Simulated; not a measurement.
# Relaxation around Ca on the La site in CaLa₂S₄

Ca on the La site in CaLa₂S₄, a crystal with space group I4̄2d: neutral, in a supercell of 56 atoms whose total spin moment was set to 1 μB. The atoms were relaxed with PBEsol.

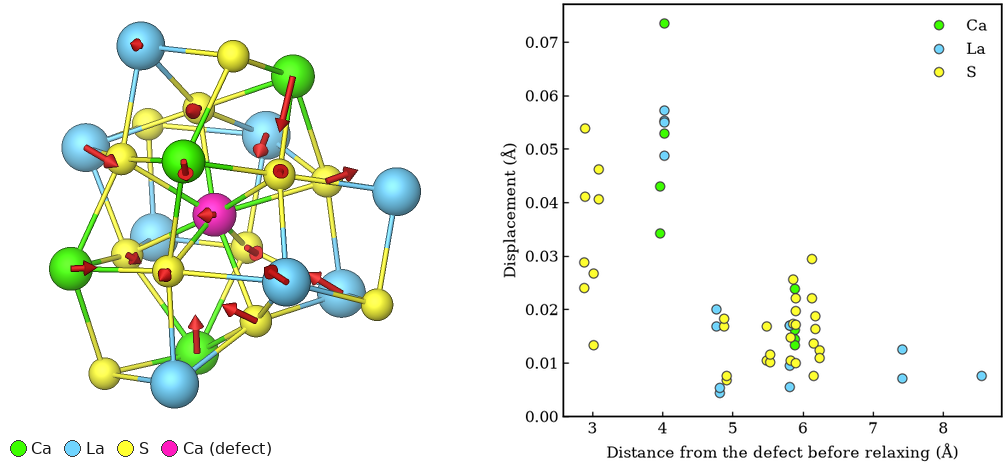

Left: the surroundings of the defect before relaxing, with arrows 20 times as long as the displacements. Right: how far each other atom moves.

The nearest neighbours of the Ca atom are eight S. Some of them move toward it and others away: S from 2.88–3.09 Å to 2.86–3.16 Å. The largest displacement of another atom is 0.07 Å; beyond 6.0 Å, half the shortest distance between a defect and its periodic image, no atom moves by more than 0.03 Å.

Run time: 3.6 min on 4 threads of Arm Neoverse V2, shared host (relaxation of atoms, PBEsol, spin-polarised, Ca9La15S32, 56 atoms, k-mesh 1×1×1, cutoff 420 eV).
